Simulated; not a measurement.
# Cu_C in C (Fd-3m), charge 0

Aim: the structure, spin and electronic states of Cu_C in C (Fd-3m) with charge 0. The model is a cell of 128 host atoms with 1 C taken out and 1 Cu put in.

Main program and level: unnamed code; plane-wave PAW DFT, PBEsol; relaxation and single points of a defect supercell.

## (1) The structure

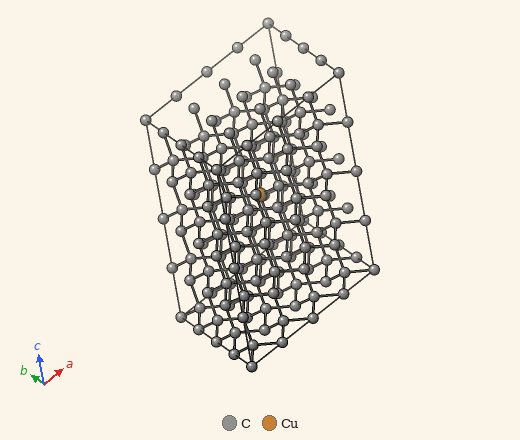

Start, viewed slightly off an axis; carbon grey, copper orange. Bonds to atoms that aren't drawn are left out. Some periodic images of atoms are drawn too.

The cell holds 128 atoms: 127 C and 1 Cu. Its edges and angles: a = 10.052 Å, b = 10.052 Å, c = 10.052 Å, α = 60.0°, β = 60.0°, γ = 60.0°. It derives from C (space group Fd-3m). Nearest the centre at fractional (0.500, 0.500, 0.500): Cu85 at 0.00 Å, C86 at 1.54 Å, C54 at 1.54 Å, C78 at 1.54 Å, C84 at 1.54 Å, C53 at 2.51 Å, C55 at 2.51 Å, C83 at 2.51 Å.

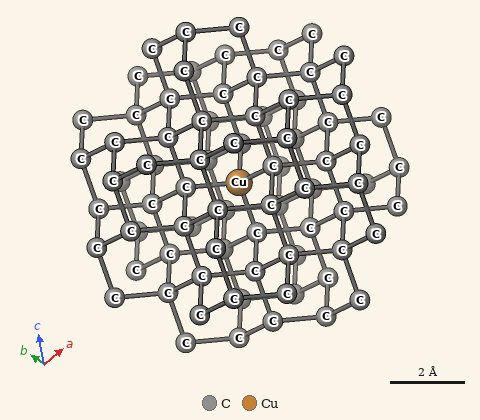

The atoms within 5 Å of the centre.

Known beforehand: the electronic dielectric constant, 5.87, and the static one, 5.87, from a response run on this crystal (DFPT, PBEsol) at that run's own cell.

The cell's shortest repeat is 10.1 Å.

The run is spin-polarised, with the moment locked to 1 μB.

## (2) Relaxation, PBEsol

Random displacements of about 0.05 Å break the site symmetry at the start, so that the relaxation can reach a distorted minimum if there is one. Forces are taken at one point at (¼, ¼, ¼). The electron count is odd, so at least one spin is unpaired; this run locks the moment at 1 μB.

q0_M1.relax/input.yaml

```yaml
crystal:
  lattice:
    - [0.0, 1.77688093, 1.77688093]
    - [1.77688093, 0.0, 1.77688093]
    - [1.77688093, 1.77688093, 0.0]
  atoms:
    - { symbol: C, position: [0.0, 0.0, 0.0] }
    - { symbol: C, position: [0.25, 0.25, 0.25] }
  supercell: [4, 4, 4]
  defects: [{ substitution: { at: 84, symbol: Cu } }]
basis:
  ecutwfc: 420
  xc_grid: 2
hamiltonian:
  xc: pbesol
  pseudopotentials: { kind: paw, paw: { folder: soft_1 }, xc_functional: pbe }
kpoints:
  mp_grid: { grid: [1, 1, 1], shift: [0.25, 0.25, 0.25] }
magnetization:
  spin_polarized: true
  initial_magnetization: 1
  spin_locking: { lock_magnetization: hard }
scf:
  occupations: { method: fixed }
  max_iter: 80
output:
  forces: true
  charged_corrections: { epsilon: 5.87, static_epsilon: 5.87 }
relax:
  f_tol: 0.02
  max_steps: 80
  random_displacement: { amplitude: 0.05, seed: 9249 }
checkpoint:
  write: "../q0_M1.relax.run"
  compress: false
  write_wavefunctions: true
  write_every: 100000
```

Run with:

```bash
> dft run input.yaml --threads 4 --pin off --max-ram 15073MiB --backend cpu --events-out ev --progress --plain --runs-dir out
```

Numbers of over 12 decimals in the logs are rounded to 6 here.

What it wrote:

```text
[... repeated set-up lines and file paths are left out, and long positions are rounded to six places ...]
Engine: dft, aarch64-unknown-linux-gnu
Pseudopotentials: kind: paw
Pseudopotential: C, paw, valence charge 4, recommended cutoff 420 eV (normal), soft_1/C.paw
Pseudopotential: Cu, paw, valence charge 19, recommended cutoff 420 eV (normal), soft_1/Cu.paw
Functional definition: PBEsol
  exchange = pbesol_x
  correlation = pbesol_c
Crystal: 128 atoms, lattice volume = 718.100 Å³
Basis set: ecut = 420 eV, 14163 PW (Γ), exchange–correlation on 144×144×144 points (8 copies of the dense FFT grid, shifted against one another)
Bands: 392, of which v1, the nominal top of the filled ones, is band 264 counted from 1 (263 counted from 0)
Symmetry: 1 space group operations
k-points: 1
Non-local potential: C, projectors of the file, l = 0: 2, l = 1: 2, l = 2: 1
Non-local potential: Cu, projectors of the file, l = 0: 3, l = 1: 2, l = 2: 3, l = 3: 1
PAW form: soft (Blöchl's): semilocal exchange-correlation on the pseudo side does not see the compensation charge
PAW frozen core: C, regenerated for the run's functional, and the local potential with it (the file was generated under x = pbe(κ = 0.804, μ = 0.219515), c = pbe(β = 0.066725))
PAW frozen core: Cu, regenerated for the run's functional, and the local potential with it (the file was generated under x = pbe(κ = 0.804, μ = 0.219515), c = pbe(β = 0.066725))
PAW one-centre angular grid: C, 110 points (default); XC on 64 Gauss nodes
PAW one-centre angular grid: Cu, 590 points (default); XC on 64 Gauss nodes
Initial density: superposition of atomic densities (chi_scale 0.1, normalization cell, long waves kept (reshape's long-wave potential 0.34 eV rms))
Starting moments: Σ|m| = 1 μB on 128 of 128 sites
Initial wavefunctions: pseudopotential atomic-orbital guess
Functional: x = pbesol(κ = 0.804, μ = 0.123457), c = pbesol(β = 0.046)
SCF iter   1: F=—  HF=-37931.813118 eV  |F-HF|=—  |Δ(HF+E_count)|=         —  Δρ=7.13e-2 (↑7.13e-2 ↓7.03e-2)  dr2=1.17e2  dr2_m=7.09e-2  M=1.000 μB ∫|m|=1.002 μB  β_m=0.30  ethr=3.10e-3  ⟨swp⟩=5.0  Hψ=2640  notcnv=0  defer=244
preconditioner: auto → Resta (q_TF=auto, 2.591 Å⁻¹)  ε∞=4.4  [insulator: Δε(μ)=0.122 eV  Ē_g=17.178 eV  n_scr=180 (ndim 8)  ℏωp=31.6 eV  f_vac=0.000  ε∞_Penn≈4.4]
spin=Collinear: Resta preconditioning applied to the charge; magnetization (m = ρ↑ − ρ↓) channel mixes plain (no charge-response kernel on spin).
SCF iter   2: F=—  HF=-37911.864736 eV  |F-HF|=—  |Δ(HF+E_count)|=    1.99e1  Δρ=5.22e-2 (↑5.14e-2 ↓5.22e-2)  dr2=5.58e1  dr2_m=1.22e-1  M=1.000 μB ∫|m|=1.039 μB  β_m=0.63  ethr=3.10e-3  ⟨swp⟩=4.0  Hψ=1332  notcnv=0  defer=247
SCF iter   3: F=—  HF=-37899.970882 eV  |F-HF|=—  |Δ(HF+E_count)|=    1.19e1  Δρ=4.15e-2 (↑3.31e-2 ↓4.15e-2)  dr2=3.66e1  dr2_m=1.76e-1  M=1.000 μB ∫|m|=1.074 μB  β_m=0.50  ethr=3.10e-3  ⟨swp⟩=4.5  Hψ=2145  notcnv=0  defer=253
SCF iter   4: F=—  HF=-37891.615714 eV  |F-HF|=—  |Δ(HF+E_count)|=    8.36e0  Δρ=1.07e-2 (↑8.70e-3 ↓1.07e-2)  dr2=2.61e0  dr2_m=4.50e-2  M=1.000 μB ∫|m|=1.178 μB  β_m=0.47  ethr=3.10e-3  ⟨swp⟩=5.0  Hψ=1351  notcnv=0  defer=248
SCF iter   5: F=—  HF=-37891.137940 eV  |F-HF|=—  |Δ(HF+E_count)|=   4.78e-1  Δρ=6.93e-3 (↑5.96e-3 ↓6.93e-3)  dr2=8.62e-1  dr2_m=4.78e-2  M=1.000 μB ∫|m|=1.594 μB  β_m=0.72  ethr=4.95e-4  ⟨swp⟩=3.0  Hψ=1334  notcnv=0  defer=253
SCF iter   6: F=—  HF=-37891.364697 eV  |F-HF|=—  |Δ(HF+E_count)|=   2.27e-1  Δρ=6.27e-3 (↑6.24e-3 ↓6.27e-3)  dr2=1.40e0  dr2_m=4.65e-3  M=1.000 μB ∫|m|=1.747 μB  β_m=0.64  ethr=1.64e-4  ⟨swp⟩=3.0  Hψ=1077  notcnv=0  defer=253
SCF iter   7: F=—  HF=-37891.206984 eV  |F-HF|=—  |Δ(HF+E_count)|=   1.58e-1  Δρ=2.46e-3 (↑1.52e-3 ↓2.46e-3)  dr2=3.41e-2  dr2_m=1.82e-2  M=1.000 μB ∫|m|=2.026 μB  β_m=0.69  ethr=1.64e-4  ⟨swp⟩=2.5  Hψ=698  notcnv=0  defer=253
SCF iter   8: F=—  HF=-37891.227063 eV  |F-HF|=—  |Δ(HF+E_count)|=   2.01e-2  Δρ=1.49e-3 (↑9.70e-4 ↓1.49e-3)  dr2=9.00e-3  dr2_m=8.81e-3  M=1.000 μB ∫|m|=2.101 μB  β_m=0.84  ethr=6.47e-6  ⟨swp⟩=3.0  Hψ=1077  notcnv=0  defer=253
SCF iter   9: F=—  HF=-37891.238316 eV  |F-HF|=—  |Δ(HF+E_count)|=   1.13e-2  Δρ=8.75e-4 (↑8.12e-4 ↓8.75e-4)  dr2=3.75e-3  dr2_m=3.88e-3  M=1.000 μB ∫|m|=2.161 μB  β_m=0.92  ethr=1.71e-6  ⟨swp⟩=2.5  Hψ=1205  notcnv=0  defer=253
SCF iter  10: F=—  HF=-37891.245396 eV  |F-HF|=—  |Δ(HF+E_count)|=   7.08e-3  Δρ=5.16e-4 (↑3.57e-4 ↓5.16e-4)  dr2=2.09e-3  dr2_m=6.17e-4  M=1.000 μB ∫|m|=2.222 μB  β_m=0.95  ethr=7.12e-7  ⟨swp⟩=3.0  Hψ=1113  notcnv=0  defer=253
SCF iter  11: F=—  HF=-37891.245936 eV  |F-HF|=—  |Δ(HF+E_count)|=   5.40e-4  Δρ=2.10e-4 (↑2.10e-4 ↓1.83e-4)  dr2=5.81e-4  dr2_m=8.45e-5  M=1.000 μB ∫|m|=2.245 μB  β_m=0.83  ethr=3.97e-7  ⟨swp⟩=3.0  Hψ=1090  notcnv=0  defer=253
SCF iter  12: F=—  HF=-37891.245957 eV  |F-HF|=—  |Δ(HF+E_count)|=   2.07e-5  Δρ=7.03e-5 (↑6.87e-5 ↓7.03e-5)  dr2=1.05e-4  dr2_m=4.43e-6  M=1.000 μB ∫|m|=2.241 μB  β_m=0.80  ethr=1.10e-7  ⟨swp⟩=2.5  Hψ=1198  notcnv=0  defer=253
SCF iter  13: F=—  HF=-37891.245951 eV  |F-HF|=—  |Δ(HF+E_count)|=   5.47e-6  Δρ=3.71e-5 (↑2.66e-5 ↓3.71e-5)  dr2=3.29e-5  dr2_m=1.51e-6  M=1.000 μB ∫|m|=2.240 μB  β_m=0.84  ethr=1.98e-8  ⟨swp⟩=2.0  Hψ=1069  notcnv=0  defer=253
SCF iter  14: F=—  HF=-37891.245945 eV  |F-HF|=—  |Δ(HF+E_count)|=   6.20e-6  Δρ=2.76e-5 (↑2.76e-5 ↓1.69e-5)  dr2=8.05e-6  dr2_m=1.31e-6  M=1.000 μB ∫|m|=2.241 μB  β_m=0.74  ethr=1.90e-9  ⟨swp⟩=2.0  Hψ=2022  notcnv=0
SCF iter  15: F=—  HF=-37891.245946 eV  |F-HF|=—  |Δ(HF+E_count)|=   7.87e-7  Δρ=1.36e-5 (↑1.19e-5 ↓1.36e-5)  dr2=2.34e-6  dr2_m=2.71e-7  M=1.000 μB ∫|m|=2.240 μB  β_m=0.86  ethr=1.53e-9  ⟨swp⟩=4.0  Hψ=1849  notcnv=0
SCF iter  16: F=-37891.245946 eV  HF=-37891.245946 eV  |F-HF|=5.73e-7  |Δ(HF+E_count)|=   3.22e-7  Δρ=6.66e-6 (↑4.92e-6 ↓6.66e-6)  dr2=5.74e-7  dr2_m=6.82e-8  M=1.000 μB ∫|m|=2.240 μB  ethr=4.45e-10  ⟨swp⟩=3.5  Hψ=1706  notcnv=0
SCF 1 converged in 16 iterations: F = -37891.245946 eV  dr2 = 5.74e-7
  greatest PAW one-centre occupation: 0.999 electrons in one spin orbital (limit 2), on the Cu atom at site 84 (counted from 0), in its partial waves of l = 0
relax step   1: F+E_penalty+E_count = -37891.24594560 eV  Δ(F+E_penalty+E_count) = +0.000e0 eV  max|allowed force component| = 8.409e0 eV/Å  Δτ_max = 0.0000 Å  (16 SCF iters, dr2 threshold 1.00e-5 eV, accepted)
[... the SCF cycles and remarks between the steps are left out from here to the last step ...]
relax step   2: F+E_penalty+E_count = -37900.04741699 eV  Δ(F+E_penalty+E_count) = -8.801e0 eV  max|allowed force component| = 4.282e0 eV/Å  Δτ_max = 0.1048 Å  (8 SCF iters, dr2 threshold 1.00e-4 eV, accepted)
relax step   3: F+E_penalty+E_count = -37902.18686381 eV  Δ(F+E_penalty+E_count) = -2.139e0 eV  max|allowed force component| = 1.958e0 eV/Å  Δτ_max = 0.2000 Å  (10 SCF iters, dr2 threshold 1.00e-4 eV, accepted)
relax step   4: F+E_penalty+E_count = -37902.29068247 eV  Δ(F+E_penalty+E_count) = -1.038e-1 eV  max|allowed force component| = 1.488e0 eV/Å  Δτ_max = 0.1655 Å  (13 SCF iters, dr2 threshold 1.00e-4 eV, accepted)
relax step   5: F+E_penalty+E_count = -37901.55767854 eV  Δ(F+E_penalty+E_count) = +7.330e-1 eV  max|allowed force component| = 3.158e0 eV/Å  Δτ_max = 0.2000 Å  (9 SCF iters, dr2 threshold 1.00e-4 eV, rejected (line search))
relax step   6: F+E_penalty+E_count = -37902.41826433 eV  Δ(F+E_penalty+E_count) = -1.276e-1 eV  max|allowed force component| = 2.859e-1 eV/Å  Δτ_max = 0.0663 Å  (15 SCF iters, accepted)
relax step   7: F+E_penalty+E_count = -37902.20643250 eV  Δ(F+E_penalty+E_count) = +2.118e-1 eV  max|allowed force component| = 1.620e0 eV/Å  Δτ_max = 0.1000 Å  (10 SCF iters, dr2 threshold 5.11e-6 eV, rejected (line search))
relax step   8: F+E_penalty+E_count = -37902.42955725 eV  Δ(F+E_penalty+E_count) = -1.129e-2 eV  max|allowed force component| = 5.618e-2 eV/Å  Δτ_max = 0.0145 Å  (14 SCF iters, accepted)
relax step   9: F+E_penalty+E_count = -37902.42982966 eV  Δ(F+E_penalty+E_count) = -2.724e-4 eV  max|allowed force component| = 5.560e-2 eV/Å  Δτ_max = 0.0034 Å  (10 SCF iters, accepted)
SCF iter   1: F=—  HF=-37902.430652 eV  |F-HF|=—  |Δ(HF+E_count)|=         —  Δρ=6.91e-5 (↑5.58e-5 ↓6.91e-5)  dr2=5.35e-5  dr2_m=3.83e-6  M=1.000 μB ∫|m|=1.203 μB  β_m=0.30  ethr=1.47e-7  ⟨swp⟩=5.0  Hψ=1471  notcnv=0  defer=244
SCF iter   2: F=—  HF=-37902.429944 eV  |F-HF|=—  |Δ(HF+E_count)|=   7.08e-4  Δρ=4.72e-5 (↑3.80e-5 ↓4.72e-5)  dr2=2.07e-5  dr2_m=1.89e-6  M=1.000 μB ∫|m|=1.204 μB  β_m=0.56  ethr=1.01e-8  ⟨swp⟩=2.0  Hψ=902  notcnv=0  defer=242
SCF iter   3: F=—  HF=-37902.429941 eV  |F-HF|=—  |Δ(HF+E_count)|=   3.89e-6  Δρ=1.37e-5 (↑1.05e-5 ↓1.37e-5)  dr2=2.42e-6  dr2_m=1.96e-7  M=1.000 μB ∫|m|=1.204 μB  β_m=0.54  ethr=3.93e-9  ⟨swp⟩=2.0  Hψ=1069  notcnv=0  defer=242
SCF iter   4: F=—  HF=-37902.429941 eV  |F-HF|=—  |Δ(HF+E_count)|=   2.45e-8  Δρ=1.00e-5 (↑9.08e-6 ↓1.00e-5)  dr2=1.33e-6  dr2_m=1.38e-7  M=1.000 μB ∫|m|=1.205 μB  β_m=0.48  ethr=4.59e-10  ⟨swp⟩=3.0  Hψ=1161  notcnv=0  defer=242
SCF iter   5: F=—  HF=-37902.429940 eV  |F-HF|=—  |Δ(HF+E_count)|=   1.01e-7  Δρ=5.02e-6 (↑5.02e-6 ↓3.14e-6)  dr2=1.29e-7  dr2_m=9.21e-8  M=1.000 μB ∫|m|=1.205 μB  β_m=0.64  ethr=2.52e-10  ⟨swp⟩=2.0  Hψ=1069  notcnv=0  defer=242
iter 6 did not close the SCF: its close was put off for a magnetic moment that had not settled (scf_convergence_deferred on its scf_iter line)
SCF iter   6: F=-37902.429940 eV  HF=-37902.429941 eV  |F-HF|=3.85e-8  |Δ(HF+E_count)|=   1.30e-7  Δρ=4.13e-6 (↑2.15e-6 ↓4.13e-6)  dr2=8.65e-8  dr2_m=5.30e-8  M=1.000 μB ∫|m|=1.205 μB  β_m=0.75  ethr=1.90e-11  ⟨swp⟩=4.0  Hψ=1898  notcnv=0
SCF iter   7: F=—  HF=-37902.429941 eV  |F-HF|=—  |Δ(HF+E_count)|=   1.36e-7  Δρ=3.61e-6 (↑3.61e-6 ↓1.07e-6)  dr2=1.44e-7  dr2_m=2.65e-8  M=1.000 μB ∫|m|=1.206 μB  β_m=0.70  ethr=1.64e-11  ⟨swp⟩=3.0  Hψ=1124  notcnv=0  defer=242
iter 8 did not close the SCF: its close was put off for a magnetic moment that had not settled (scf_convergence_deferred on its scf_iter line)
SCF iter   8: F=-37902.429941 eV  HF=-37902.429941 eV  |F-HF|=3.65e-9  |Δ(HF+E_count)|=   5.77e-8  Δρ=1.08e-6 (↑1.08e-6 ↓1.08e-6)  dr2=1.22e-8  dr2_m=4.96e-9  M=1.000 μB ∫|m|=1.206 μB  β_m=0.77  ethr=1.64e-11  ⟨swp⟩=1.5  Hψ=1969  notcnv=0
SCF iter   9: F=-37902.429941 eV  HF=-37902.429941 eV  |F-HF|=2.40e-10  |Δ(HF+E_count)|=   1.44e-8  Δρ=3.63e-7 (↑3.63e-7 ↓2.94e-7)  dr2=1.22e-9  dr2_m=3.72e-10  M=1.000 μB ∫|m|=1.207 μB  ethr=2.32e-12  ⟨swp⟩=1.0  Hψ=1967  notcnv=0
SCF 10 converged in 9 iterations: F = -37902.429941 eV  dr2 = 1.22e-9
relax step  10: F+E_penalty+E_count = -37902.42994074 eV  Δ(F+E_penalty+E_count) = -1.111e-4 eV  max|allowed force component| = 9.802e-3 eV/Å  Δτ_max = 0.0019 Å  (9 SCF iters, accepted)
NSCF: frozen V_eff on 1 k-points
the band table was solved once a step of the walk had ended and its energy, with any forces and stress, was formed, with the checks that follow a solve (3489 applications of the Hamiltonian). They found nothing against the state; [...]
SCF converged after 9 iterations
Stability checked in part: among states of this total moment the steps that led to this state did not find it unstable. No probe was made; neither looks for a lower state of another moment (fixed_total_moment; see scf.lower_state_search)
Magnetization: 1.0000 μB (264.0000 up, 263.0000 down)
Absolute magnetization: 1.2196 μB (∫|ρ↑−ρ↓|, with the PAW one-centre terms)
Spin contamination: 0.0136 ħ² per cell (⟨S²⟩ above its minimum at these occupations)
Per-site moments (μB) at R_I (Å): [(-3.497585298766662e-5, 0.634348), (0.000346533, 0.634192), (-8.77701838586898e-5, 0.634124), [... 125 left out ...]
Free energy (F): -37902.429941 eV
Harris-Foulkes:  -37902.429941 eV  (|F-HF|=2.40e-10)
Internal energy: -37902.429941 eV  (E = F + TS)
E sigma→0 (E₀):  -37902.429941 eV
Fermi energy:    14.992210 (↑ 14.992210, ↓ 14.912151) eV
--- Per-component energies (eV) ---
  E_band       = 1920.462355
  E_kinetic    = 11742.028694
  E_local      = -13396.770393  (includes V_loc(G=0)·N_el)
  E_nonlocal   = 3806.655636
  E_hartree    = 4533.921956
  E_xc         = -6106.886949
  E_vxc        = -7570.571870  (∫ρ·V_xc dr)
  E_paw        = -13980.275038  (= ΣΔE_a)
  E_vpaw       = -1728.725594  (= ΣTr[D̂ρ^β])
  E_aug_tail   = 0.003544  (compensation charges beyond the density's cutoff)
  E_ewald      = -24503.993355
  E_core_change = 2.885964  (= ΣΔE_core)
  E_smearing   = -0.000000  (= −TS)
  E_closure    = 0.000000  (closes the sum)
  Σ components = -37902.429941   (vs F -37902.429941, Δ=0.00e0)
--- Forces (eV/Å), atoms counted from 1 ---
  atom   1  C      0.00046565     0.00046778     0.00043891
  atom   2  C      0.00001625     0.00019314     0.00001385
  [... 50 atoms left out ...]
  atom  53  C      0.00019417     0.00190787     0.00191483
  atom  54  C      0.00053606     0.00980208     0.00428293
  atom  55  C      0.00025136    -0.00183321     0.00122518
  [... 5 atoms left out ...]
  atom  61  C     -0.00021971     0.00130038    -0.00042769
  [... 16 atoms left out ...]
  atom  78  C      0.00398829     0.00117223    -0.00703047
  atom  79  C     -0.00028310    -0.00074787     0.00057533
  [... 4 atoms left out ...]
  atom  84  C      0.00276871    -0.00586336     0.00224888
  atom  85  Cu    -0.00886616    -0.00294775     0.00027209
  atom  86  C      0.00398285    -0.00333645    -0.00406849
  atom  87  C      0.00102341    -0.00068331     0.00079513
  [... 41 atoms left out ...]
  max |Σ_I F_I| component: 7.44e-6 eV/Å
--- Band table (eV) ---
  k-point 0 ↑: bands = ["-99.5064", "-57.1613", "-57.0498", "-56.9070", [... 384 left out ...] "24.6340", "24.6451", "24.6699", "24.7016"]
  k-point 0 ↓: bands = ["-99.2930", "-56.9632", "-56.8743", "-56.6551", [... 384 left out ...] "24.6447", "24.6512", "24.6771", "24.7151"]
--- Relaxed structure (10 steps of the walk, 8 accepted, 0 SCFs on fresh bases) ---
  F+E_penalty+E_count = -37902.42994074 eV   max|allowed force component| = 9.802e-3 eV/Å
  atoms:
    - { symbol: C, position: [-5.2275669088272414e-5, 0.000145, -0.000336] }
    - { symbol: C, position: [0.062116, 0.062881, 0.062399] }
    [... 50 atoms left out ...]
    - { symbol: C, position: [0.240962, 0.500552, 0.500062] }
    - { symbol: C, position: [0.280213, 0.568356, 0.567833] }
    - { symbol: C, position: [0.247262, 0.499139, 0.750150] }
    [... 5 atoms left out ...]
    - { symbol: C, position: [0.247247, 0.750647, 0.498654] }
    [... 16 atoms left out ...]
    - { symbol: C, position: [0.568417, 0.288643, 0.573280] }
    - { symbol: C, position: [0.500168, 0.246246, 0.753375] }
    [... 4 atoms left out ...]
    - { symbol: C, position: [0.568389, 0.573760, 0.288196] }
    - { symbol: Cu, position: [0.491275, 0.509316, 0.508881] }
    - { symbol: C, position: [0.581882, 0.569641, 0.569160] }
    - { symbol: C, position: [0.503750, 0.500076, 0.750823] }
    [... 41 atoms left out ...]
```

Run time: 8.7 min. Hardware: 4 threads of Arm Neoverse V1, shared host; peak memory 3.4 GiB.

The steps of the relaxation:

```tsv
step	energy less that of the first step (eV)	largest force component (eV/Å)
1	0.0000	8.4090
2	-8.8015	4.2822
3	-10.9409	1.9583
4	-11.0447	1.4885
5	-10.3117	3.1578
6	-11.1723	0.2859
7	-10.9605	1.6196
8	-11.1836	0.0562
9	-11.1839	0.0556
10	-11.1840	0.0098
```

Relaxation steps 5, 7 were tried and not accepted.

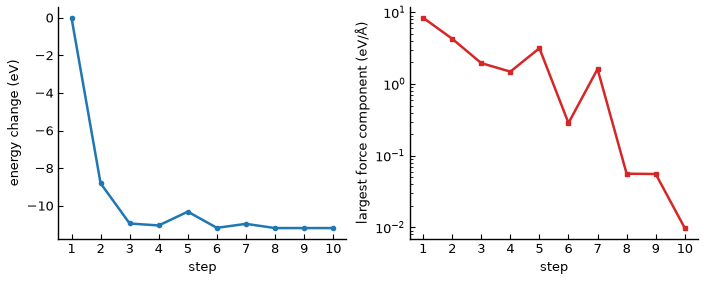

Energy and largest force along the relaxation.

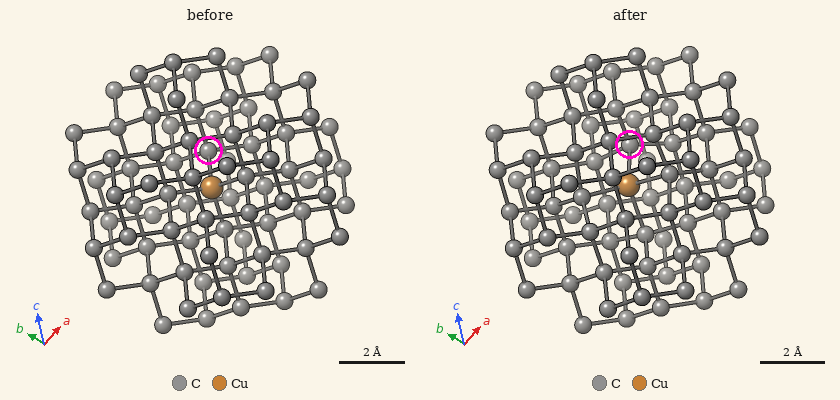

Before and after: the atoms that start within 5 Å of the centre. C86, which moves most, is ringed if it is among them.

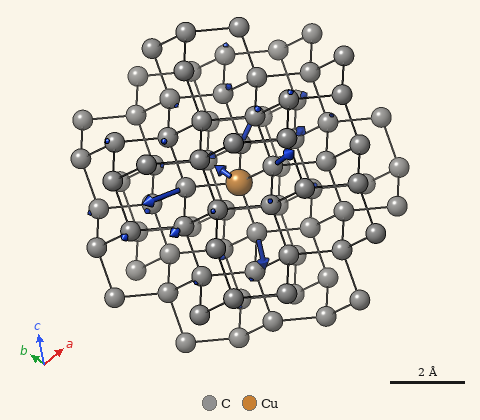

Displacements in the relaxation from the typed sites near the centre, exaggerated, the mean shift taken out; the longest in the cell stands for 0.28 Å.

The atoms that moved most (Å, from the sites as typed, ahead of the random displacement, the mean shift of all atoms taken out):

```tsv
atom	dx	dy	dz	length
C86	0.097	0.187	0.187	0.282
C54	0.078	-0.189	-0.189	0.279
C78	-0.094	0.121	-0.129	0.200
C84	-0.094	-0.129	0.121	0.200
Cu85	0.128	0.003	0.003	0.128
C53	0.003	-0.062	-0.062	0.087
C117	0.014	0.060	0.060	0.085
C22	-0.006	-0.037	-0.037	0.053
```

The largest force component ends at 0.0098 eV/Å, within the tolerance of 0.02 eV/Å. The energy fell by 11.18 eV, counted from the randomly displaced start.

Neighbours of Cu85 at the end:

```tsv
atom	distance (Å)
C86	1.742
C54	1.743
C78	1.813
C84	1.813
C55	2.442
C61	2.442
C87	2.451
C93	2.451
```

[end of part 1 of 2]

[Logs are printed without paths, hosts, clocks, repeated set-up lines and the standing remarks that a program may print on its own settings, such as how far it seeks lower states.]

[Hosts, paths, dates, database ids (printed as entryN), source tags and the programs' standing remarks are cut or masked in the printed files.]

[A defect's name tells the site on which it was built; relaxed atoms can leave that site.]

[For some hosts the program warned that the k-mesh of the response run may be too coarse for force constants and the static dielectric constant; such warnings are not shown here.]
